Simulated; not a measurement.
**Bands by layer and vacuum level of monolayer H-MoS2, strain +1 %**

How far below the vacuum do the levels of monolayer H-MoS2, strain +1 % lie, and where along the normal do they sit?

Main program and level: unnamed code; DFT, PBEsol, plane-wave PAW, scalar-relativistic; PAW set soft_1.

The database entry behind the starting cell differs from later determinations by our own check (about 0.3 % long), so it need not match the best structure at ambient conditions.

## Step 1: Starting point

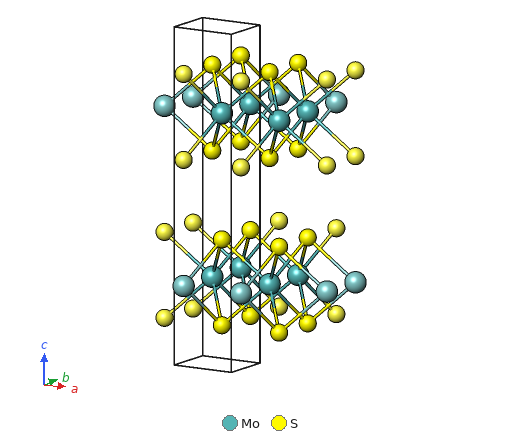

The starting structure, seen slightly off an axis (molybdenum teal, sulfur yellow). 2×2×1 cells are drawn. Some periodic images of atoms are drawn too.

## Step 2: The crystal that the slab is cut from

The crystal itself, as given and without relaxation, is the reference for what the surface changes.

input.yaml

```yaml
crystal:
  lattice:
    - [3.169, 0.0, 0.0]
    - [-1.5845, 2.7444345046, 0.0]
    - [0.0, 0.0, 12.324]
  atoms:
    - { symbol: Mo, position: [0.6666666667, 0.3333333333, 0.75] }
    - { symbol: Mo, position: [0.3333333333, 0.6666666667, 0.25] }
    - { symbol: S, position: [0.6666666667, 0.3333333333, 0.377] }
    - { symbol: S, position: [0.3333333333, 0.6666666667, 0.877] }
    - { symbol: S, position: [0.6666666667, 0.3333333333, 0.123] }
    - { symbol: S, position: [0.3333333333, 0.6666666667, 0.623] }
kpoints:
  mp_grid: { grid: [12, 12, 4] }
scf:
  occupations: { method: fermi_dirac, width: 0.02 }
  n_extra_bands: 12
hamiltonian:
  xc: pbesol
  pseudopotentials: { kind: paw, paw: { folder: soft_1 }, xc_functional: pbe }
output:
  forces: true
  stress: true
  dos:
    projected: true
    de: 0.05
    e_range: [-30, 12]
    nscf_kmesh: { grid: [18, 18, 4] }
```

Launch:

```console
dft run input.yaml --threads 4 --pin off --max-ram 11264MiB --backend cpu --events-out ev --progress --plain --runs-dir out
```

Numbers of over 12 decimals in the logs are rounded to 6 here.

What it wrote:

```text
scf.n_extra_bands = 12 over 26 filled bands (N_el = 52.0): the run solves 38 bands
Engine: dft, x86_64-unknown-linux-gnu
Pseudopotentials: kind: paw
Pseudopotential: Mo, paw, valence charge 14, recommended cutoff 420 eV (normal), soft_1/Mo.paw
Pseudopotential: S, paw, valence charge 6, recommended cutoff 420 eV (normal), soft_1/S.paw
Functional definition: PBEsol
  exchange = pbesol_x
  correlation = pbesol_c
Crystal: 6 atoms, lattice volume = 107.183 Å³
Basis set: ecut = 420 eV, 2081 PW (Γ), exchange–correlation on 48×48×180 points (8 copies of the dense FFT grid, shifted against one another)
Bands: 38, of which v1, the nominal top of the filled ones, is band 26 counted from 1 (25 counted from 0)
Symmetry: 24 space group operations
Space group: P63/mmc (ITA 194), of the structure as read, at distance tolerance 4.8e-5 Å
k-points: 57 of 576
Non-local potential: Mo, projectors of the file, l = 0: 3, l = 1: 2, l = 2: 2, l = 3: 1
Non-local potential: S, projectors of the file, l = 0: 2, l = 1: 2, l = 2: 1
PAW form: soft (Blöchl's): semilocal exchange-correlation on the pseudo side does not see the compensation charge
PAW frozen core: Mo, regenerated for the run's functional, and the local potential with it (the file was generated under x = pbe(κ = 0.804, μ = 0.219515), c = pbe(β = 0.066725))
PAW frozen core: S, regenerated for the run's functional, and the local potential with it (the file was generated under x = pbe(κ = 0.804, μ = 0.219515), c = pbe(β = 0.066725))
PAW one-centre angular grid: Mo, 590 points (default); XC on 64 Gauss nodes
PAW one-centre angular grid: S, 110 points (default); XC on 64 Gauss nodes
Initial density: superposition of atomic densities (chi_scale 0.1, normalization cell, long waves kept (reshape's long-wave potential 0.07 eV rms))
Initial wavefunctions: pseudopotential atomic-orbital guess
Functional: x = pbesol(κ = 0.804, μ = 0.123457), c = pbesol(β = 0.046)
SCF iter   1: F=—  HF=-13342.005492 eV  |F-HF|=—  |Δ(HF+E_count)|=         —  Δρ=6.06e-2  dr2=4.92e0  ethr=3.10e-3  ⟨swp⟩=8.1  Hψ=11331  notcnv=0  defer=14
preconditioner: auto → Resta (q_TF=auto, 2.418 Å⁻¹)  ε∞=5.6  [insulator: Δε(μ)=0.726 eV  Ē_g=10.075 eV  σ=0.020 eV  W_gap=1.00  n_scr=26 (ndim 8)  ℏωp=21.5 eV  f_vac=0.001  D(μ)=0.00/eV (n_scr^D=0)  ε∞_Penn≈5.6]
SCF iter   2: F=—  HF=-13340.758368 eV  |F-HF|=—  |Δ(HF+E_count)|=    1.25e0  Δρ=3.21e-2  dr2=1.27e0  ethr=3.10e-3  ⟨swp⟩=2.6  Hψ=3861  notcnv=0  defer=226
SCF iter   3: F=—  HF=-13340.379355 eV  |F-HF|=—  |Δ(HF+E_count)|=   3.79e-1  Δρ=5.14e-3  dr2=2.30e-2  ethr=2.44e-3  ⟨swp⟩=2.5  Hψ=3355  notcnv=0  defer=226
SCF iter   4: F=—  HF=-13340.378438 eV  |F-HF|=—  |Δ(HF+E_count)|=   9.17e-4  Δρ=1.23e-3  dr2=2.47e-3  ethr=4.43e-5  ⟨swp⟩=2.4  Hψ=3990  notcnv=0  defer=228
SCF iter   5: F=—  HF=-13340.378520 eV  |F-HF|=—  |Δ(HF+E_count)|=   8.18e-5  Δρ=4.81e-4  dr2=2.99e-4  ethr=4.76e-6  ⟨swp⟩=2.3  Hψ=3734  notcnv=0  defer=228
SCF iter   6: F=—  HF=-13340.378533 eV  |F-HF|=—  |Δ(HF+E_count)|=   1.32e-5  Δρ=9.86e-5  dr2=1.28e-5  ethr=5.75e-7  ⟨swp⟩=2.0  Hψ=2760  notcnv=0  defer=228
SCF iter   7: F=—  HF=-13340.378543 eV  |F-HF|=—  |Δ(HF+E_count)|=   1.01e-5  Δρ=1.56e-5  dr2=2.53e-7  ethr=2.45e-8  ⟨swp⟩=2.7  Hψ=3994  notcnv=0  defer=228
SCF iter   8: F=-13340.378544 eV  HF=-13340.378544 eV  |F-HF|=7.97e-9  |Δ(HF+E_count)|=   7.19e-7  Δρ=2.23e-6  dr2=4.61e-9  ethr=1.92e-10  ⟨swp⟩=14.4  Hψ=11576  notcnv=0
SCF 1 converged in 8 iterations: F = -13340.378544 eV  dr2 = 4.61e-9
  greatest PAW one-centre occupation: 0.999 electrons in one spin orbital (limit 2), on the Mo atom at site 1 (counted from 0), in its partial waves of l = 0
NSCF: frozen V_eff on 111 k-points
SCF converged after 8 iterations
Free energy (F): -13340.378544 eV
Harris-Foulkes:  -13340.378544 eV  (|F-HF|=7.97e-9)
Internal energy: -13340.378544 eV  (E = F + TS)
E sigma→0 (E₀):  -13340.378544 eV
Fermi energy:    11.213710 eV
--- Per-component energies (eV) ---
  E_band       = -316.321333
  E_kinetic    = 1266.324322
  E_local      = -3916.662417  (includes V_loc(G=0)·N_el)
  E_nonlocal   = 438.076965
  E_hartree    = 1512.363940
  E_xc         = -702.910118
  E_vxc        = -769.411617  (∫ρ·V_xc dr)
  E_paw        = -8677.021272  (= ΣΔE_a)
  E_vpaw       = -359.376177  (= ΣTr[D̂ρ^β])
  E_aug_tail   = 0.000084  (compensation charges beyond the density's cutoff)
  E_ewald      = -3261.216446
  E_core_change = 0.666397  (= ΣΔE_core)
  E_smearing   = -0.000000  (= −TS)
  E_closure    = -0.000000  (closes the sum)
  Σ components = -13340.378544   (vs F -13340.378544, Δ=0.00e0)
--- Forces (eV/Å), atoms counted from 1 ---
  atom   1  Mo     0.00000000     0.00000000     0.00000000
  atom   2  Mo    -0.00000000    -0.00000000     0.00000000
  atom   3  S      0.00000000    -0.00000000    -0.31168432
  atom   4  S     -0.00000000     0.00000000    -0.31168432
  atom   5  S     -0.00000000    -0.00000000     0.31168432
  atom   6  S     -0.00000000     0.00000000     0.31168432
  max |Σ_I F_I| component: 5.55e-17 eV/Å
--- Stress (GPa, compression-positive) ---
       -3.260897       0.000000       0.000000
        0.000000      -3.260897      -0.000000
       -0.000000      -0.000000      -2.341883
  P = ⅓ Tr σ = -2.9546 GPa (-29.546 kbar)
--- Band table (eV; the first three rows and the last of 57) ---
  k-point 0: bands = [... 22 lower, 8.6744, 9.6238, 9.6375, 10.8099, 12.9021, 12.9021, 12.9297, 12.9297, ... 8 higher]
  k-point 1: bands = [... 22 lower, 8.6676, 8.9518, 10.1721, 10.7457, 12.9028, 12.9028, 12.9199, 12.9199, ... 8 higher]
  k-point 2: bands = [... 22 lower, 8.6511, 8.6511, 10.5412, 10.5412, 12.9076, 12.9076, 12.9076, 12.9076, ... 8 higher]
  k-point 56: bands = [... 22 lower, 7.9447, 7.9447, 10.0946, 10.0946, 11.8441, 11.8441, 13.0624, 13.0624, ... 8 higher]
```

Elapsed: 21 s, on 4 threads of Intel Xeon at 2.50GHz (Skylake/Cascade Lake), shared host; peak memory 0.53 GiB; 65 s of CPU time.

Numbers from this step:

| Item | Value |
| --- | --- |
| free energy | -13340.3785 eV |
| Fermi energy | 11.21 eV |
| symmetry operations | 24 |
| pressure | -2.955 GPa |
| gap on the k-mesh | 0.8421 eV |
| zero of energy | valence-band maximum |
| share of occupied states in no projected shell | 0.0109 of the occupied states in the window |

The spectra weight each projected shell by its atomic cross section (Dirac–Hartree–Slater) and angular factor, for unpolarised light with the analyser at 54.7° from the beam. Broadening, on top of any smearing of the DOS itself: a Gaussian of 0.2 eV and a Lorentzian of 0.2 eV plus 0 times the binding energy (full widths), Fermi edge at 300 K. Curves are cut 10 eV under the photon energy, above any shell that the free atom's threshold puts out of reach, or at the lower edge of the window: 11.2 eV at 21.2 eV, 16.4 eV at 100 eV, 16.4 eV at 1486.7 eV and 16.4 eV at 5414.7 eV. Dipole terms alone, which is rough above 3 keV; no background, satellites or final-state effects.

How the area divides among the shells (%):

```
shell  21.2 eV  100 eV  1486.7 eV  5414.7 eV
Mo 5s      0.0     0.5        1.2        4.0
Mo 4d     72.7     6.8       43.3       23.5
 S 3s      0.0    25.4       34.0       60.3
 S 3p     27.2    67.3       21.3       11.8
```

Cross sections used, in Mb an electron:

```
shell  21.2 eV  100 eV  1486.7 eV  5414.7 eV
Mo 5s    0.022   0.014     2.2e-4     1.8e-5
Mo 4d      5.0   0.021     8.4e-4     1.1e-5
 S 3s        -    0.12     9.8e-4     4.3e-5
 S 3p      1.1    0.13     2.5e-4     3.5e-6
```

## Step 3: Relaxation

System of this step: MoS2. The cell holds 3 atoms: 2 S and 1 Mo. Its edges and angles: a = 3.201 Å, b = 3.201 Å, c = 18.130 Å, α = 90.0°, β = 90.0°, γ = 120.0°. It derives from MoS2. How the cell was made: sheets cut from a layered crystal; 1 sheet; biaxial strain (%): 1. Regions: L1, 1 atom (1 S); L2, 1 atom (1 Mo); L3, 1 atom (1 S). Vacuum lies along c.

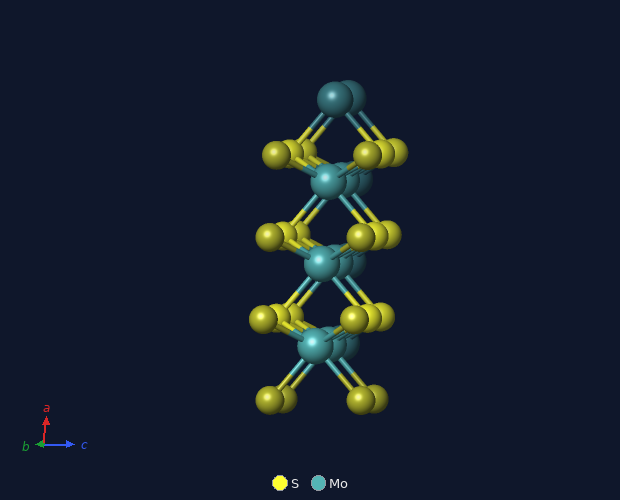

The cell of this step (sulfur yellow, molybdenum teal). 3×2×1 cells are drawn. Some periodic images of atoms are drawn too.

Levels and vacuum steps follow bond lengths, so the atoms are relaxed first. A dispersion term is on.

input.yaml

```yaml
crystal:
  lattice:
    - [3.20069, 0.0, 0.0]
    - [-1.600345, 2.7718788501, 0.0]
    - [0.0, 0.0, 18.130296]
  atoms:
    - { symbol: S, position: [0.666666667, 0.333333333, 0.586327769] }
    - { symbol: Mo, position: [0.333333333, 0.666666667, 0.5] }
    - { symbol: S, position: [0.666666667, 0.333333333, 0.413672231] }
kpoints:
  mp_grid: { grid: [6, 6, 1] }
scf:
  occupations: { method: fermi_dirac, width: 0.02 }
  n_extra_bands: 8
hamiltonian:
  xc: pbesol
  pseudopotentials: { kind: paw, paw: { folder: soft_1 }, xc_functional: pbe }
  dispersion: d3bj
output:
  forces: true
  write_potential: true
  volumetric_format: []
relax:
  f_tol: 0.03
  max_steps: 45
```

What it wrote:

```text
[...]
Crystal: 3 atoms, lattice volume = 160.851 Å³
Basis set: ecut = 420 eV, 3217 PW (Γ), exchange–correlation on 48×48×250 points (8 copies of the dense FFT grid, shifted against one another)
Bands: 21, of which v1, the nominal top of the filled ones, is band 13 counted from 1 (12 counted from 0)
Symmetry: 12 space group operations
[...]
k-points: 7 of 36 (time reversal used)
[...]
SCF iter   1: F=—  HF=-6672.374523 eV  |F-HF|=—  |Δ(HF+E_count)|=         —  Δρ=5.15e-2  dr2=6.61e0  ethr=3.10e-3  ⟨swp⟩=11.6  Hψ=1137  notcnv=0
[...]
SCF iter   8: F=-6670.837969 eV  HF=-6670.837970 eV  |F-HF|=4.97e-7  |Δ(HF+E_count)|=   6.18e-6  Δρ=1.26e-5  dr2=5.73e-7  ethr=8.65e-8  ⟨swp⟩=13.4  Hψ=1148  notcnv=0
SCF 1 converged in 8 iterations: F = -6670.837969 eV  dr2 = 5.73e-7
[...]
relax step   1: F+E_penalty+E_count = -6670.83796936 eV  Δ(F+E_penalty+E_count) = +0.000e0 eV  max|allowed force component| = 5.468e-1 eV/Å  Δτ_max = 0.0000 Å  (8 SCF iters, dr2 threshold 2.25e-5 eV, accepted)
[...]
iter 1 solved again at ethr=3.47e-5 eV; its pass at ethr=3.10e-3 eV (dr2=9.02e-3 eV) is discarded
[...]
SCF iter   5: F=-6670.849488 eV  HF=-6670.849488 eV  |F-HF|=5.04e-7  |Δ(HF+E_count)|=   1.31e-5  Δρ=4.47e-5  dr2=1.75e-6  ethr=7.19e-8  ⟨swp⟩=12.4  Hψ=1215  notcnv=0
SCF 2 converged in 5 iterations: F = -6670.849488 eV  dr2 = 1.75e-6
relax step   2: F+E_penalty+E_count = -6670.84948753 eV  Δ(F+E_penalty+E_count) = -1.152e-2 eV  max|allowed force component| = 3.062e-1 eV/Å  Δτ_max = 0.0447 Å  (5 SCF iters, dr2 threshold 1.87e-5 eV, accepted)
SCF iter   1: F=—  HF=-6670.854511 eV  |F-HF|=—  |Δ(HF+E_count)|=         —  Δρ=7.26e-4  dr2=1.12e-3  ethr=4.37e-5  ⟨swp⟩=4.1  Hψ=422  notcnv=0  defer=27
[...]
SCF iter   5: F=-6670.854184 eV  HF=-6670.854184 eV  |F-HF|=8.31e-8  |Δ(HF+E_count)|=   1.92e-6  Δρ=1.72e-5  dr2=2.58e-7  ethr=2.25e-8  ⟨swp⟩=13.4  Hψ=1105  notcnv=0
SCF 3 converged in 5 iterations: F = -6670.854184 eV  dr2 = 2.58e-7
relax step   3: F+E_penalty+E_count = -6670.85418356 eV  Δ(F+E_penalty+E_count) = -4.696e-3 eV  max|allowed force component| = 2.823e-3 eV/Å  Δτ_max = 0.0153 Å  (5 SCF iters, dr2 threshold 5.86e-6 eV, accepted)
[...]
SCF iter   4: F=-6670.854184 eV  HF=-6670.854184 eV  |F-HF|=4.15e-8  |Δ(HF+E_count)|=   2.67e-8  Δρ=4.12e-6  dr2=5.01e-8  ethr=3.85e-10  ⟨swp⟩=9.4  Hψ=922  notcnv=0
SCF 4 converged in 4 iterations: F = -6670.854184 eV  dr2 = 5.01e-8
relax step   4: F+E_penalty+E_count = -6670.85418361 eV  Δ(F+E_penalty+E_count) = -4.576e-8 eV  max|allowed force component| = 2.840e-3 eV/Å  Δτ_max = 0.0000 Å  (4 SCF iters, accepted)
NSCF: frozen V_eff on 7 k-points
the band table was solved once a step of the walk had ended and its energy, with any forces and stress, was formed, with the checks that follow a solve (1351 applications of the Hamiltonian). They found nothing against the state; the energy, forces and stress were not computed again (output.eigenvalues in the input reference)
SCF converged after 4 iterations
Free energy (F): -6670.854184 eV
[...]
Internal energy: -6670.854184 eV  (E = F + TS)
E sigma→0 (E₀):  -6670.854184 eV
Fermi energy:    0.193806 eV
[...]
--- Forces (eV/Å), atoms counted from 1 ---
  atom   1  S     -0.00000000     0.00000000     0.00284023
  atom   2  Mo    -0.00000000     0.00000000    -0.00000000
  atom   3  S     -0.00000000     0.00000000    -0.00284023
  max |Σ_I F_I| component: 1.34e-16 eV/Å
--- Band table (eV; the first three rows and the last of 7) ---
  k-point 0: bands = [... 9 lower, -2.2672, -2.2522, -2.2522, -0.4947, 2.1054, 2.1054, 2.4382, 2.4382, ... 4 higher]
  k-point 1: bands = [... 9 lower, -2.9854, -2.7911, -1.6408, -0.8319, 1.7584, 1.9187, 2.0371, 2.7192, ... 4 higher]
  k-point 2: bands = [... 9 lower, -3.5746, -2.1348, -2.1230, -1.5846, 1.5668, 1.7615, 2.7618, 3.5093, ... 4 higher]
  k-point 6: bands = [... 9 lower, -4.2042, -3.4631, -2.6637, -0.6862, 0.8961, 2.5345, 2.9444, 4.2208, ... 4 higher]
--- Relaxed structure (4 steps of the walk, 4 accepted, 0 SCFs on fresh bases) ---
  F+E_penalty+E_count = -6670.85418361 eV   max|allowed force component| = 2.840e-3 eV/Å
  atoms:
    - { symbol: S, position: [0.666667, 0.333333, 0.584706] }
    - { symbol: Mo, position: [0.333333, 0.666667, 0.5] }
    - { symbol: S, position: [0.666667, 0.333333, 0.415294] }
```

It took 11 s on 4 threads; peak memory 0.44 GiB; 18 s of CPU time.

Step by step:

```
step  energy less that of the first step (eV)  largest force component (eV/Å)
   1                                   0.0000                          0.5468
   2                                  -0.0115                          0.3062
   3                                  -0.0162                          0.0028
   4                                  -0.0162                          0.0028
```

The run keeps the 12 symmetry operations that it works with, so distortions that break them were not tested.

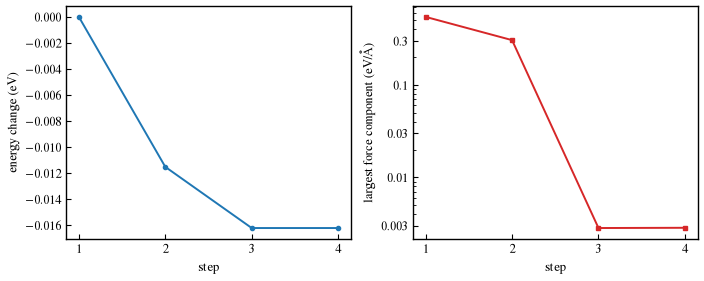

Energy and largest force along the relaxation.

The atoms that moved most (Å):

```
atom     dx     dy      dz  length
  S3  0.000  0.000   0.029   0.029
  S1  0.000  0.000  -0.029   0.029
```

The relaxed structure:

```xyz
3
Lattice="3.2007 0.0000 0.0000 -1.6003 2.7719 0.0000 0.0000 0.0000 18.1303" Properties=species:S:1:pos:R:3
S     1.6003    0.9240   10.6009
Mo    0.0000    1.8479    9.0651
S     1.6003    0.9240    7.5294
```

A gap read on the k-mesh alone can miss the band edges.

This step gave:

| Quantity | Value |
| --- | --- |
| free energy | -6670.8542 eV |
| Fermi energy | 0.1938 eV |
| symmetry operations | 12 |
| gap on the k-mesh | 1.391 eV |
| ionisation potential, upper face | 5.880 eV |
| upper vacuum level less the lowest empty level (Kohn–Sham affinity) | 4.489 eV |
| ionisation potential, lower face | 5.880 eV |

The relaxation ends 5.4 meV an atom lower, with a largest force component of 0.0028 eV/Å.

## Step 4: Bands by layer

The main run: bands along the zone's path, the projected DOS and the planar potential.

input.yaml

```yaml
crystal:
  lattice:
    - [3.2006900003, 0.0, 0.0]
    - [-1.6003450001, 2.7718788499, 0.0]
    - [0.0, 0.0, 18.130296]
  atoms:
    - { symbol: S, position: [0.6666666667, 0.3333333333, 0.5847060166] }
    - { symbol: Mo, position: [0.3333333333, 0.6666666667, 0.5] }
    - { symbol: S, position: [0.6666666667, 0.3333333333, 0.4152939834] }
kpoints:
  mp_grid: { grid: [12, 12, 1] }
scf:
  occupations: { method: fermi_dirac, width: 0.02 }
  n_extra_bands: 8
hamiltonian:
  xc: pbesol
  pseudopotentials: { kind: paw, paw: { folder: soft_1 }, xc_functional: pbe }
output:
  forces: true
  write_potential: true
  volumetric_format: []
  dos:
    projected: true
    de: 0.05
    e_range: [-30, 12]
    method: { smearing: { sigma: 0.12, scheme: gaussian } }
  eigenstates:
    kpoints:
      - [0.33333333, 0.33333333, 0.0]
      - [0.31666667, 0.31666667, 0.0]
      - [0.3, 0.3, 0.0]
      - [0.28333333, 0.28333333, 0.0]
      - [0.26666667, 0.26666667, 0.0]
      - [0.25, 0.25, 0.0]
      # [... 40 more points ...]
      - [0.36666667, 0.26666667, 0.0]
      - [0.35, 0.3, 0.0]
    e_range: [-8.0, 6.0]
    unfold:
      supercell_matrix: [[1, 0, 0], [0, 1, 0], [0, 0, 1]]
      layers:
        axis: 3
        edges: [0.194669, 0.43647, 0.466906, 0.533094, 0.56353, 0.805331]
```

What it wrote:

```text
[...]
Crystal: 3 atoms, lattice volume = 160.851 Å³
Basis set: ecut = 420 eV, 3217 PW (Γ), exchange–correlation on 48×48×250 points (8 copies of the dense FFT grid, shifted against one another)
Bands: 21, of which v1, the nominal top of the filled ones, is band 13 counted from 1 (12 counted from 0)
Symmetry: 12 space group operations
[...]
k-points: 19 of 144 (time reversal used)
[...]
SCF iter   1: F=—  HF=-6671.648612 eV  |F-HF|=—  |Δ(HF+E_count)|=         —  Δρ=5.11e-2  dr2=6.39e0  ethr=3.10e-3  ⟨swp⟩=11.3  Hψ=3197  notcnv=0
[...]
SCF iter   9: F=-6670.141393 eV  HF=-6670.141393 eV  |F-HF|=8.54e-9  |Δ(HF+E_count)|=   1.16e-8  Δρ=2.10e-6  dr2=1.08e-8  ethr=1.12e-10  ⟨swp⟩=10.6  Hψ=2831  notcnv=0
SCF 1 converged in 9 iterations: F = -6670.141393 eV  dr2 = 1.08e-8
[...]
SCF converged after 9 iterations
Free energy (F): -6670.141393 eV
[...]
Internal energy: -6670.141393 eV  (E = F + TS)
E sigma→0 (E₀):  -6670.141393 eV
Fermi energy:    0.195871 eV
[...]
--- Forces (eV/Å), atoms counted from 1 ---
  atom   1  S      0.00000000     0.00000000     0.04690192
  atom   2  Mo    -0.00000000     0.00000000     0.00000000
  atom   3  S      0.00000000     0.00000000    -0.04690192
  max |Σ_I F_I| component: 1.43e-16 eV/Å
--- Band table (eV; the first three rows and the last of 19) ---
  k-point 0: bands = [... 9 lower, -2.2679, -2.2527, -2.2527, -0.4948, 2.1047, 2.1047, 2.4368, 2.4368, ... 4 higher]
  k-point 1: bands = [... 9 lower, -2.8873, -2.4130, -1.7778, -0.5601, 1.9699, 2.1687, 2.2896, 2.3170, ... 4 higher]
  k-point 2: bands = [... 9 lower, -2.9868, -2.7915, -1.6415, -0.8322, 1.7572, 1.9182, 2.0356, 2.7185, ... 4 higher]
  k-point 18: bands = [... 9 lower, -4.2053, -3.4637, -2.6645, -0.6880, 0.8962, 2.5338, 2.9426, 4.2205, ... 4 higher]
```

The job ended after 18 s (4 threads; peak memory 0.48 GiB).

Numbers from this step:

- free energy: -6670.1414 eV
- Fermi energy: 0.1959 eV
- share of occupied states in no projected shell: 0.0112 of the occupied states in the window
- ionisation potential, upper face: 5.881 eV
- upper vacuum level less the lowest empty level (Kohn–Sham affinity): 4.490 eV
- ionisation potential, lower face: 5.881 eV

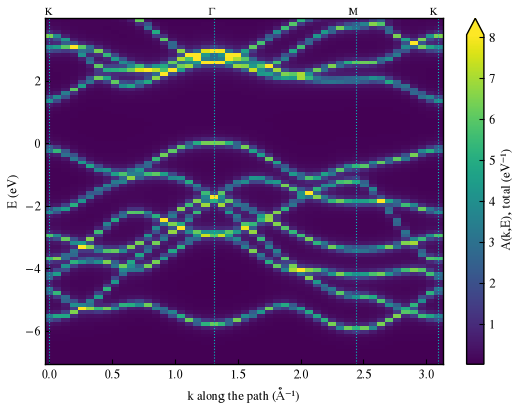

A(k,E), total over k along the path and E. Zero: valence-band maximum.

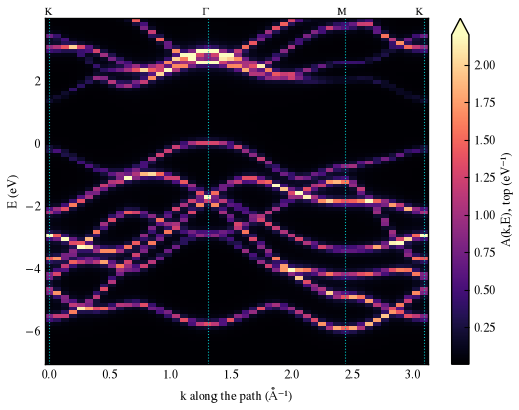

A(k,E), top over k along the path and E. Zero: valence-band maximum.

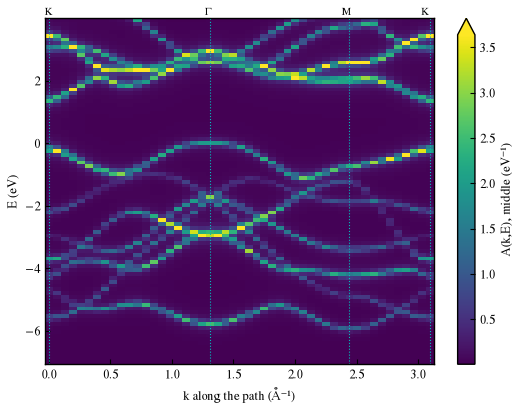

A(k,E), middle over k along the path and E. Zero: valence-band maximum.

(Part 1 of 2 ends here.)

[Logs are printed without paths, hosts, clocks, repeated set-up lines and the standing remarks that a program may print on its own settings, such as how far it seeks lower states.]

[Hosts, paths, dates, database ids (printed as entryN), source tags and the programs' standing remarks are cut or masked in the printed files.]

[Maps of the electrostatic potential energy from the program leave out the sawtooth potential of an applied field or a dipole correction, so their vacuum need not be flat; work functions include it.]
